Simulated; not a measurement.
Run report: PtTe, geometry relaxation (part 1 of 2)

PtTe (R-3m, 4 atoms in the cell), computed with DFT, PBE, PAW with the program's default frozen-core files, scalar-relativistic, no spin polarisation.

The structure derives from an entry of the Crystallography Open Database. It belongs to a series of runs on one base structure; here: cell and atoms relaxed, PAW files.

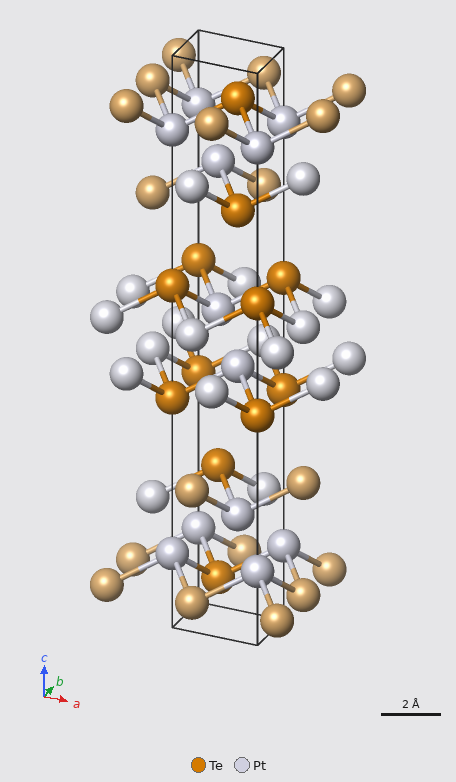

**Figure 1.** The starting structure (ball-and-stick view of the cell 3 times as large as that of the calculation, set on its symmetry axes, seen slightly off an axis; neighbours outside the cell are drawn fainter).

Input file
```yaml
crystal:
  lattice:
    - [1.9815661262, 1.1440577364, 6.6610334788]
    - [-1.9815661262, 1.1440577364, 6.6610334788]
    - [0.0, -2.2881154728, 6.6610334788]
  atoms:
    - { symbol: Te, position: [0.598, 0.598, 0.598] }
    - { symbol: Te, position: [0.402, 0.402, 0.402] }
    - { symbol: Pt, position: [0.8703333333, 0.8703333333, 0.8703333333] }
    - { symbol: Pt, position: [0.1296666667, 0.1296666667, 0.1296666667] }
kpoints:
  mp_grid: { grid: [11, 11, 11] }
scf:
  occupations: { method: fermi_dirac, width: 0.05 }
hamiltonian:
  xc: pbe
  pseudopotentials: { kind: paw }
output:
  forces: true
  stress: true
relax:
  f_tol: 0.005
  max_steps: 50
  cell: {}
```

Run on 1 thread of Intel Xeon (Granite Rapids), 64 GiB of memory available, shared host.

Launch command:
```bash
dft run input.yaml --threads 1 --pin off --max-ram 3072MiB --backend cpu --events-out ev --progress --plain --runs-dir out
```

Output
```
basis.fft_grid_basis auto: the FFT boxes are laid along the combinations [[1, 0, -1], [0, 1, -1], [0, 0, 1]] of the cell's own vectors, 3.963, 3.963 and 7.043 Å long. The dense box has 27×27×48 points. Along the cell's own vectors, as sized, it would have 48×48×48, 3.16 times as many. Of the 12 symmetry operations that the crystal satisfies within crystal.symmetry.tolerance (time reversal apart; of a slab, those that keep its plane) the dense box along the cell's own vectors carries 12, and the one as laid loses 8 of those. basis.fft_grid_basis: typed keeps the cell's own vectors: state it where this run's energies or levels are differenced outside the engine with another run's, or held beside a run that keeps those vectors.
Engine: dft, x86_64-unknown-linux-gnu
Pseudopotentials: kind: paw
Pseudopotential: Te, paw, valence charge 16, recommended cutoff 420 eV (normal), Te.paw
Pseudopotential: Pt, paw, valence charge 18, recommended cutoff 420 eV (normal), Pt.paw
Functional definition: PBE
  parameter kappa = 0.804
  parameter beta = 0.06672455060314922
  exchange = pbe_x(kappa = kappa, mu = beta*pi^2/3)
  correlation = pbe_c(beta = beta)
Crystal: 4 atoms, lattice volume = 90.604 Å³
Basis set: ecut = 420 eV, 1775 PW (Γ), FFT grids on a1−a3, a2−a3, a3, exchange–correlation on 54×54×96 points (8 copies of the dense FFT grid, shifted against one another)
Bands: 41, of which v1, the nominal top of the filled ones, is band 34 counted from 1 (33 counted from 0)
Symmetry: 12 space group operations
Space group: R-3m (ITA 166), of the structure as read, at distance tolerance 4.5e-5 Å
k-points: 146 of 1331
Non-local potential: Te, projectors of the file, l = 0: 2, l = 1: 2, l = 2: 2, l = 3: 2
Non-local potential: Pt, projectors of the file, l = 0: 3, l = 1: 2, l = 2: 2, l = 3: 1
PAW form: soft (Blöchl's): semilocal exchange-correlation on the pseudo side does not see the compensation charge
PAW one-centre angular grid: Te, 590 points (default); XC on 64 Gauss nodes
PAW one-centre angular grid: Pt, 590 points (default); XC on 64 Gauss nodes
Initial density: superposition of atomic densities (neutral atoms: chi_scale 0, normalization atom), corrected by the library's trained network
Initial wavefunctions: pseudopotential atomic-orbital guess
Functional: x = pbe(κ = 0.804, μ = 0.2195149727645171), c = pbe(β = 0.06672455060314922)
SCF iter   1: F=—  HF=-39007.237787 eV  |F-HF|=—  |Δ(HF+E_count)|=         —  Δρ=4.32e-3  dr2=1.68e-2  ethr=1.77e-3  ⟨swp⟩=6.5  Hψ=23888  notcnv=0  defer=7
preconditioner: auto → LDOS  [metal: Δε(μ)=0.017 eV  Ē_g=8.803 eV  σ=0.050 eV  W_gap=0.09  n_scr=28 (ndim 8)  ℏωp=22.1 eV  f_vac=0.021  D(μ)=1.75/eV (n_scr^D=8)  β→1.0]
SCF iter   2: F=—  HF=-39007.238633 eV  |F-HF|=—  |Δ(HF+E_count)|=   8.46e-4  Δρ=2.25e-3  dr2=6.11e-3  ethr=2.47e-5  ⟨swp⟩=2.0  Hψ=11742  notcnv=0  defer=236
SCF iter   3: F=—  HF=-39007.237028 eV  |F-HF|=—  |Δ(HF+E_count)|=   1.61e-3  Δρ=5.65e-4  dr2=4.22e-4  ethr=8.98e-6  ⟨swp⟩=2.0  Hψ=10043  notcnv=0  defer=236
SCF iter   4: F=—  HF=-39007.236936 eV  |F-HF|=—  |Δ(HF+E_count)|=   9.21e-5  Δρ=1.40e-4  dr2=1.83e-5  ethr=6.21e-7  ⟨swp⟩=2.0  Hψ=9505  notcnv=0  defer=236
SCF iter   5: F=—  HF=-39007.236937 eV  |F-HF|=—  |Δ(HF+E_count)|=   1.37e-6  Δρ=4.32e-5  dr2=1.80e-6  ethr=2.70e-8  ⟨swp⟩=2.0  Hψ=7892  notcnv=0  defer=236
SCF iter   6: F=-39007.236937 eV  HF=-39007.236937 eV  |F-HF|=2.19e-8  |Δ(HF+E_count)|=   1.59e-7  Δρ=9.18e-6  dr2=5.22e-8  ethr=1.47e-10  ⟨swp⟩=3.1  Hψ=24321  notcnv=0
SCF 1 converged in 6 iterations: F = -39007.236937 eV  dr2 = 5.22e-8
  greatest PAW one-centre occupation: 1.000 electrons in one spin orbital (limit 2), on the Pt atom at site 3 (counted from 0), in its partial waves of l = 0
relax step   1: F+E_penalty+E_count = -39007.23693731 eV  Δ(F+E_penalty+E_count) = +0.000e0 eV  max|allowed force component| = 3.607e-1 eV/Å  Δτ_max = 0.0000 Å  P = +5.002 GPa  Ω = 90.604 Å³  (6 SCF iters, dr2 threshold 1.00e-7 eV, accepted)
Crystal: 4 atoms, lattice volume = 101.280 Å³
Basis set: ecut = 420 eV, 1967 PW (Γ), FFT grids on a1−a3, a2−a3, a3, exchange–correlation on 54×54×96 points (8 copies of the dense FFT grid, shifted against one another)
Initial density: handed on by an earlier stage of this run
Initial wavefunctions: those handed on with the density
iter 1 solved again at ethr=1.97e-4 eV; its pass at ethr=3.10e-3 eV (dr2=1.34e-1 eV) is discarded
SCF iter   1: F=—  HF=-39007.230706 eV  |F-HF|=—  |Δ(HF+E_count)|=         —  Δρ=8.56e-3  dr2=1.36e-1  ethr=1.97e-4  ⟨swp⟩=1.9  Hψ=33446  notcnv=0
preconditioner: auto → LDOS  [metal: Δε(μ)=0.010 eV  Ē_g=8.222 eV  σ=0.050 eV  W_gap=0.05  n_scr=28 (ndim 8)  ℏωp=20.9 eV  f_vac=0.045  D(μ)=1.99/eV (n_scr^D=16)  β→1.0]
SCF iter   2: F=—  HF=-39007.219855 eV  |F-HF|=—  |Δ(HF+E_count)|=   1.09e-2  Δρ=5.03e-3  dr2=3.23e-2  ethr=1.97e-4  ⟨swp⟩=2.6  Hψ=9029  notcnv=0
SCF iter   3: F=—  HF=-39007.213915 eV  |F-HF|=—  |Δ(HF+E_count)|=   5.94e-3  Δρ=1.21e-3  dr2=1.71e-3  ethr=4.75e-5  ⟨swp⟩=2.0  Hψ=10509  notcnv=0  defer=25
SCF iter   4: F=—  HF=-39007.213536 eV  |F-HF|=—  |Δ(HF+E_count)|=   3.79e-4  Δρ=1.96e-4  dr2=5.96e-5  ethr=2.51e-6  ⟨swp⟩=2.0  Hψ=9548  notcnv=0  defer=25
SCF iter   5: F=—  HF=-39007.213547 eV  |F-HF|=—  |Δ(HF+E_count)|=   1.14e-5  Δρ=5.63e-5  dr2=3.72e-6  ethr=8.76e-8  ⟨swp⟩=2.0  Hψ=9101  notcnv=0  defer=25
SCF iter   6: F=-39007.213550 eV  HF=-39007.213550 eV  |F-HF|=1.16e-7  |Δ(HF+E_count)|=   2.67e-6  Δρ=1.18e-5  dr2=1.66e-7  ethr=5.88e-10  ⟨swp⟩=5.0  Hψ=22350  notcnv=0
SCF 2 converged in 6 iterations: F = -39007.213550 eV  dr2 = 1.66e-7
relax step   2: F+E_penalty+E_count = -39007.21355007 eV  Δ(F+E_penalty+E_count) = +2.339e-2 eV  max|allowed force component| = 4.178e-1 eV/Å  Δτ_max = 0.0556 Å  P = -4.902 GPa  Ω = 101.280 Å³  energy of the carried Pulay correction = -2.984e-3 eV  (6 SCF iters, dr2 threshold 4.00e-7 eV, rejected (line search))
Crystal: 4 atoms, lattice volume = 95.366 Å³
Basis set: ecut = 420 eV, 1883 PW (Γ), FFT grids on a1−a3, a2−a3, a3, exchange–correlation on 54×54×96 points (8 copies of the dense FFT grid, shifted against one another)
iter 1 solved again at ethr=4.47e-5 eV; its pass at ethr=3.10e-3 eV (dr2=3.04e-2 eV) is discarded
SCF iter   1: F=—  HF=-39007.301268 eV  |F-HF|=—  |Δ(HF+E_count)|=         —  Δρ=4.33e-3  dr2=3.20e-2  ethr=4.47e-5  ⟨swp⟩=2.0  Hψ=28509  notcnv=0
preconditioner: auto → LDOS  [metal: Δε(μ)=0.019 eV  Ē_g=8.476 eV  σ=0.050 eV  W_gap=0.09  n_scr=28 (ndim 8)  ℏωp=21.5 eV  f_vac=0.023  D(μ)=1.85/eV (n_scr^D=10)  β→1.0]
SCF iter   2: F=—  HF=-39007.298514 eV  |F-HF|=—  |Δ(HF+E_count)|=   2.75e-3  Δρ=2.64e-3  dr2=8.37e-3  ethr=4.47e-5  ⟨swp⟩=2.0  Hψ=9000  notcnv=0
SCF iter   3: F=—  HF=-39007.296882 eV  |F-HF|=—  |Δ(HF+E_count)|=   1.63e-3  Δρ=5.72e-4  dr2=3.50e-4  ethr=1.23e-5  ⟨swp⟩=2.0  Hψ=8237  notcnv=0
SCF iter   4: F=—  HF=-39007.296807 eV  |F-HF|=—  |Δ(HF+E_count)|=   7.49e-5  Δρ=1.02e-4  dr2=1.48e-5  ethr=5.14e-7  ⟨swp⟩=2.0  Hψ=10224  notcnv=0
SCF iter   5: F=—  HF=-39007.296787 eV  |F-HF|=—  |Δ(HF+E_count)|=   2.02e-5  Δρ=2.87e-5  dr2=9.01e-7  ethr=2.18e-8  ⟨swp⟩=2.0  Hψ=9179  notcnv=0
SCF iter   6: F=—  HF=-39007.296789 eV  |F-HF|=—  |Δ(HF+E_count)|=   2.55e-6  Δρ=6.24e-6  dr2=3.96e-8  ethr=1.32e-9  ⟨swp⟩=2.0  Hψ=8317  notcnv=0
SCF iter   7: F=—  HF=-39007.296790 eV  |F-HF|=—  |Δ(HF+E_count)|=   3.53e-8  Δρ=1.51e-6  dr2=1.88e-9  ethr=5.83e-11  ⟨swp⟩=2.0  Hψ=9784  notcnv=0
SCF iter   8: F=—  HF=-39007.296790 eV  |F-HF|=—  |Δ(HF+E_count)|=  9.39e-10  Δρ=3.82e-7  dr2=1.34e-10  ethr=2.76e-12  ⟨swp⟩=2.0  Hψ=9782  notcnv=0
SCF iter   9: F=-39007.296790 eV  HF=-39007.296790 eV  |F-HF|=1.46e-11  |Δ(HF+E_count)|=  7.28e-12  Δρ=1.01e-7  dr2=7.27e-12  ethr=1.00e-12  ⟨swp⟩=5.0  Hψ=20542  notcnv=0
SCF 3 converged in 9 iterations: F = -39007.296790 eV  dr2 = 7.27e-12
relax step   3: F+E_penalty+E_count = -39007.29678953 eV  Δ(F+E_penalty+E_count) = -5.985e-2 eV  max|allowed force component| = 3.752e-2 eV/Å  Δτ_max = 0.0285 Å  P = -0.041 GPa  Ω = 95.366 Å³  energy of the carried Pulay correction = -1.373e-3 eV  (9 SCF iters, accepted)
Crystal: 4 atoms, lattice volume = 96.025 Å³
iter 1 solved again at ethr=1.86e-6 eV; its pass at ethr=3.10e-3 eV (dr2=1.27e-3 eV) is discarded
SCF iter   1: F=—  HF=-39007.297019 eV  |F-HF|=—  |Δ(HF+E_count)|=         —  Δρ=1.75e-3  dr2=1.27e-3  ethr=1.86e-6  ⟨swp⟩=2.1  Hψ=31914  notcnv=0
preconditioner: auto → LDOS  [metal: Δε(μ)=0.007 eV  Ē_g=8.505 eV  σ=0.050 eV  W_gap=0.04  n_scr=28 (ndim 8)  ℏωp=21.4 eV  f_vac=0.030  D(μ)=1.81/eV (n_scr^D=10)  β→1.0]
SCF iter   2: F=—  HF=-39007.297036 eV  |F-HF|=—  |Δ(HF+E_count)|=   1.76e-5  Δρ=6.56e-4  dr2=5.81e-4  ethr=1.86e-6  ⟨swp⟩=2.0  Hψ=10146  notcnv=0
SCF iter   3: F=—  HF=-39007.296865 eV  |F-HF|=—  |Δ(HF+E_count)|=   1.71e-4  Δρ=2.29e-4  dr2=6.61e-5  ethr=8.54e-7  ⟨swp⟩=2.0  Hψ=10284  notcnv=0
SCF iter   4: F=—  HF=-39007.296854 eV  |F-HF|=—  |Δ(HF+E_count)|=   1.13e-5  Δρ=4.45e-5  dr2=1.91e-6  ethr=9.72e-8  ⟨swp⟩=2.0  Hψ=7983  notcnv=0
SCF iter   5: F=-39007.296854 eV  HF=-39007.296854 eV  |F-HF|=2.54e-8  |Δ(HF+E_count)|=   4.28e-7  Δρ=9.23e-6  dr2=8.03e-8  ethr=1.29e-10  ⟨swp⟩=3.4  Hψ=26309  notcnv=0
SCF 4 converged in 5 iterations: F = -39007.296854 eV  dr2 = 8.03e-8
relax step   4: F+E_penalty+E_count = -39007.29685372 eV  Δ(F+E_penalty+E_count) = -6.419e-5 eV  max|allowed force component| = 6.439e-2 eV/Å  Δτ_max = 0.0218 Å  P = +0.171 GPa  Ω = 96.025 Å³  energy of the carried Pulay correction = -1.558e-3 eV  (5 SCF iters, dr2 threshold 8.80e-8 eV, accepted)
Crystal: 4 atoms, lattice volume = 95.854 Å³
iter 1 solved again at ethr=2.26e-7 eV; its pass at ethr=3.10e-3 eV (dr2=1.53e-4 eV) is discarded
SCF iter   1: F=—  HF=-39007.297565 eV  |F-HF|=—  |Δ(HF+E_count)|=         —  Δρ=6.64e-4  dr2=1.63e-4  ethr=2.26e-7  ⟨swp⟩=2.8  Hψ=27320  notcnv=0
preconditioner: auto → LDOS  [metal: Δε(μ)=0.023 eV  Ē_g=8.493 eV  σ=0.050 eV  W_gap=0.11  n_scr=28 (ndim 8)  ℏωp=21.5 eV  f_vac=0.027  D(μ)=1.83/eV (n_scr^D=10)  β→1.0]
SCF iter   2: F=—  HF=-39007.297569 eV  |F-HF|=—  |Δ(HF+E_count)|=   4.18e-6  Δρ=2.36e-4  dr2=8.13e-5  ethr=2.26e-7  ⟨swp⟩=2.0  Hψ=10121  notcnv=0
SCF iter   3: F=—  HF=-39007.297545 eV  |F-HF|=—  |Δ(HF+E_count)|=   2.40e-5  Δρ=8.42e-5  dr2=8.79e-6  ethr=1.20e-7  ⟨swp⟩=2.0  Hψ=10227  notcnv=0
SCF iter   4: F=—  HF=-39007.297543 eV  |F-HF|=—  |Δ(HF+E_count)|=   2.38e-6  Δρ=1.65e-5  dr2=2.67e-7  ethr=1.29e-8  ⟨swp⟩=2.0  Hψ=7986  notcnv=0
SCF iter   5: F=-39007.297542 eV  HF=-39007.297542 eV  |F-HF|=4.74e-9  |Δ(HF+E_count)|=   6.75e-8  Δρ=3.47e-6  dr2=1.20e-8  ethr=3.81e-10  ⟨swp⟩=4.5  Hψ=18915  notcnv=0
SCF 5 converged in 5 iterations: F = -39007.297542 eV  dr2 = 1.20e-8
relax step   5: F+E_penalty+E_count = -39007.29754249 eV  Δ(F+E_penalty+E_count) = -6.888e-4 eV  max|allowed force component| = 1.139e-2 eV/Å  Δτ_max = 0.0097 Å  P = +0.005 GPa  Ω = 95.854 Å³  energy of the carried Pulay correction = -1.510e-3 eV  (5 SCF iters, dr2 threshold 2.59e-7 eV, accepted)
Crystal: 4 atoms, lattice volume = 95.855 Å³
iter 1 solved again at ethr=1.08e-8 eV; its pass at ethr=3.10e-3 eV (dr2=7.31e-6 eV) is discarded
SCF iter   1: F=—  HF=-39007.297593 eV  |F-HF|=—  |Δ(HF+E_count)|=         —  Δρ=7.31e-5  dr2=2.25e-6  ethr=1.08e-8  ⟨swp⟩=3.0  Hψ=28914  notcnv=0
preconditioner: auto → LDOS  [metal: Δε(μ)=0.024 eV  Ē_g=8.493 eV  σ=0.050 eV  W_gap=0.12  n_scr=28 (ndim 8)  ℏωp=21.5 eV  f_vac=0.027  D(μ)=1.83/eV (n_scr^D=10)  β→1.0]
SCF iter   2: F=—  HF=-39007.297588 eV  |F-HF|=—  |Δ(HF+E_count)|=   4.87e-6  Δρ=1.36e-5  dr2=2.26e-7  ethr=3.31e-9  ⟨swp⟩=2.1  Hψ=8248  notcnv=0
SCF iter   3: F=—  HF=-39007.297588 eV  |F-HF|=—  |Δ(HF+E_count)|=   1.30e-8  Δρ=9.00e-6  dr2=1.13e-7  ethr=3.33e-10  ⟨swp⟩=2.0  Hψ=10404  notcnv=0
SCF iter   4: F=-39007.297588 eV  HF=-39007.297588 eV  |F-HF|=8.21e-9  |Δ(HF+E_count)|=   3.22e-8  Δρ=2.75e-6  dr2=9.47e-9  ethr=1.95e-11  ⟨swp⟩=3.2  Hψ=23555  notcnv=0
SCF 6 converged in 4 iterations: F = -39007.297588 eV  dr2 = 9.47e-9
relax step   6: F+E_penalty+E_count = -39007.29758835 eV  Δ(F+E_penalty+E_count) = -4.586e-5 eV  max|allowed force component| = 7.726e-3 eV/Å  Δτ_max = 0.0011 Å  P = -0.011 GPa  Ω = 95.855 Å³  energy of the carried Pulay correction = -1.510e-3 eV  (4 SCF iters, dr2 threshold 1.32e-8 eV, accepted)
Crystal: 4 atoms, lattice volume = 95.869 Å³
iter 1 solved again at ethr=9.73e-9 eV; its pass at ethr=3.10e-3 eV (dr2=6.61e-6 eV) is discarded
```

The run behind this (4 atoms in its input) needed 78 s on one thread of Intel Xeon 6975P-C (Granite Rapids). The machine was shared, and the program was a development build.
